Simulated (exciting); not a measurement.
Consider BaF2 (Frankdicksonite), space group Fm-3m.

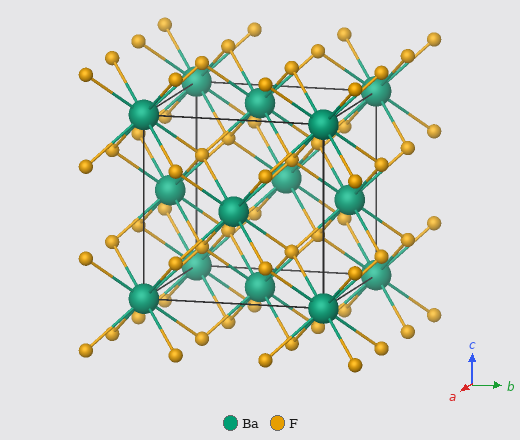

The structure (barium teal, fluorine orange). Some periodic images of atoms are drawn too.

```xyz
3
Lattice="0.0000 3.1000 3.1000 3.1000 0.0000 3.1000 3.1000 3.1000 0.0000" Properties=species:S:1:pos:R:3 pbc="T T T"
Ba    0.0000    0.0000    0.0000
F     4.6501    4.6501    4.6501
F     1.5500    1.5500    1.5500
```

Absorber: atom 1, with 8 F at 2.68 Å (cubic, site symmetry m-3m). Method: exciting, all-electron LAPW+lo, LDA, spinor conduction states, exchange and screened direct term (singlet BSE), 2×2×1 shifted k points, 40 conduction spinor bands, |G+q| up to 4 bohr⁻¹ (3.2 in the exchange term), full RPA screening with nempty = 58, Lorentzian half width 0.39 eV.

Question: What does the Ba M₄,₅ spectrum look like, and is there a bound core exciton?

Bound core exciton? Yes on this mesh: the first bright state (over 5 % of the brightest) lies at -7.69 eV from the Kohn–Sham onset and at -8.45 eV from the lowest bare transition of its own mesh; weaker or dark states reach down to -8.67 eV. Maxima (height): -7.3 eV (1.00) and 8.0 eV (0.64).

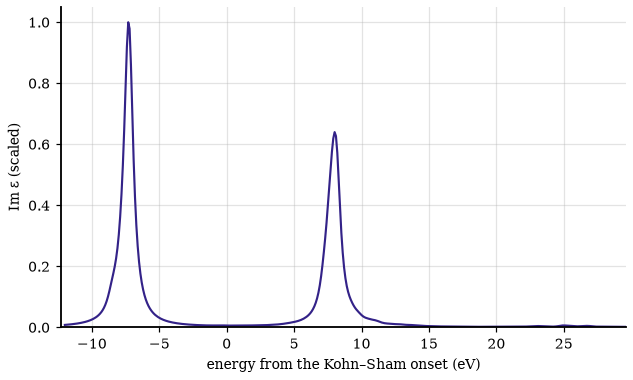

Energy from the Kohn–Sham onset, core level to the lowest empty state found on the meshes used; Im ε in relative units.

A mesh of 4 points doesn't converge binding energies, and the weak maxima beyond the white lines are largely noise of the mesh. The 3d–f Coulomb and exchange terms need higher kernel cutoffs, and a higher angular limit than lmaxemat = 3, so the multiplet shape isn't converged and the effect of exchange is likely too small. The zero comes from the unshifted 4×4×4 ground-state mesh; it is exact only where the band minimum lies on that mesh. The Kohn–Sham onset, 753 eV, is no photon energy (tabulated edge of the element: 780.5 eV): the scale needs a rigid shift. Bands and screening come from semilocal DFT, whose small gap overscreens. Charge-transfer satellites and vibrations lie outside this two-particle theory. The structure is a published determination, not relaxed.

Wall times in the study that this comes from, which may hold more runs than are used here (exciting, LDA, LAPW, spin-orbit, BaF2, 3 atoms), on shared hosts:

| run | k-mesh | empty bands | hardware | runs | wall time |
| --- | --- | --- | --- | --- | --- |
| SCF | 4×4×4 | – | 8 MPI ranks of Arm Neoverse N1 | 2 | 80 to 94 s each |
| core-level BSE | 2×2×1 | 40 | 4 MPI ranks × 2 threads of Arm Neoverse N1 | 1 | 1.6 h |

Each time is that of one step. Some steps read the files of earlier runs, which need not all be listed here.

[Banner, clock and machine lines of the logs are left out without a mark of their own.]

[Logs are printed without paths, hosts, clocks, repeated set-up lines and the standing remarks that a program may print on its own settings, such as how far it seeks lower states.]

[Hosts, paths, dates, database ids (printed as entryN), source tags and the programs' standing remarks are cut or masked in the printed files.]
